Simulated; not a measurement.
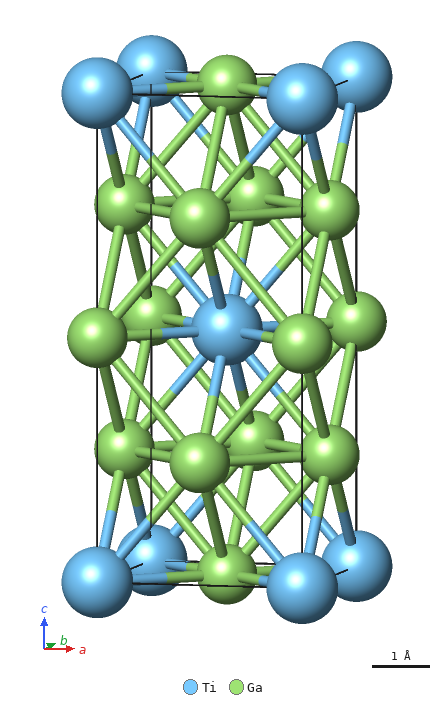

An orthographic ball-and-stick view of the structure, slightly off an axis. The conventional unit cell is outlined; an atom on or near a face, edge or corner is repeated at each equivalent position. Cell: a = 3.76 Å, b = 3.76 Å, c = 8.73 Å, α = 90.00°, β = 90.00°, γ = 90.00°.

The cell started as a structure as deposited in the Crystallography Open Database. Earlier steps of the study, as a rule a relaxation of our own, may have changed the cell and positions, so they can lie some per cent off the listed ones. The program was used for an electronic-structure calculation on it.

Q: Describe the crystal.

A: The solid is TiGa3. It belongs to space group I4/mmm (No. 139) and has a body-centred tetragonal lattice. Content of the cell: 2 Ti, 6 Ga (Z = 2). Ti bonds to twelve Ga in a distorted cuboctahedral arrangement at about 2.7 to 2.9 Å. About every Ga there are eight Ga and four Ti in a distorted cuboctahedral arrangement (about 2.7 to 2.9 Å to Ga, 2.7 to 2.9 Å to Ti). The bonds build a three-dimensional framework.

Setup: unnamed code, DFT r2SCAN, scalar-relativistic, plane waves, PAW; a 500 eV plane-wave basis, k-points about 0.15 Å⁻¹ apart, Gaussian smearing of 0.1 eV, no spin polarisation.

Q: How large a gap does the method give, if there is one?

A: A metal: bands cross the Fermi level.

Q: State the Bader charges by element.

A: Ti +1.19 e; Ga -0.47 to -0.36 e.

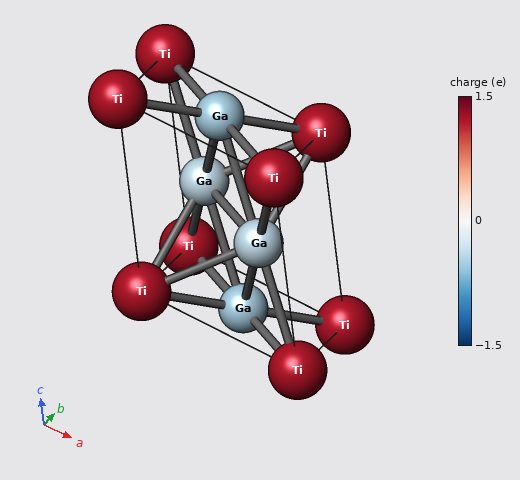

The atoms coloured by those charges. The run's cell of 4 atoms is drawn in a reduced setting, so axes and origin can differ from the first picture.

Q: Is this an equilibrium geometry for the method given?

A: Yes. All forces vanish to within 0.01 eV/Å. The pressure is 0.0 GPa, close to zero.

The r2SCAN single point behind this (4 atoms in its input) took 6.3 min on one thread of Arm Neoverse V2, with a peak memory of 1.9 GiB. The command was `dft run input.yaml --threads 1 --pin off --max-ram 2560MiB --backend cpu --events-out ev --progress --plain --runs-dir out`. The host was shared, so the time is rough. The program was a development build.
